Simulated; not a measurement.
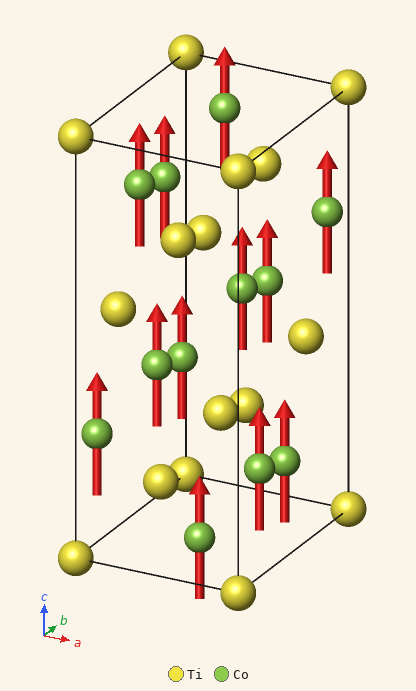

This spheres-only model is shown slightly off an axis. The box is the simulation cell; atoms on or close to its faces, edges and corners are drawn wherever they repeat. Arrows are the site magnetic moments above 0.25 μB; longer means larger, and red and blue are up and down (without spin-orbit coupling the axis itself is arbitrary).

This is the state reached for TiCo. Theory: DFT PBE, scalar-relativistic, plane waves, PAW. Numerical settings: a plane-wave cutoff of 420 eV, 8×8×4 k-points, Gaussian smearing of 0.1 eV, collinear spins.

**Read the magnetic state from the picture.**

Ferromagnetic (within this cell). Site moments: 9 Co +1.0 μB. The net spin moment of the whole cell is 7.9 μB, including what lies between the atoms and on sites without an arrow.

It goes back to a structure listed in the Materials Project. Earlier steps of the study, as a rule a relaxation of our own, may have changed the cell and positions, so they can lie some per cent off the listed ones. The program was used for an electronic-structure calculation on it.

Run time: the PBE single point behind this (18 atoms in its input) needed 8.2 min (wall time) on 4 threads of AMD EPYC 7571, with a peak memory of 4.2 GiB. Launch command: `dft run input.yaml --threads 4 --pin off --max-ram 11264MiB --backend cpu --events-out ev --progress --plain --runs-dir out`. The host was shared with other jobs. The program was a development build.
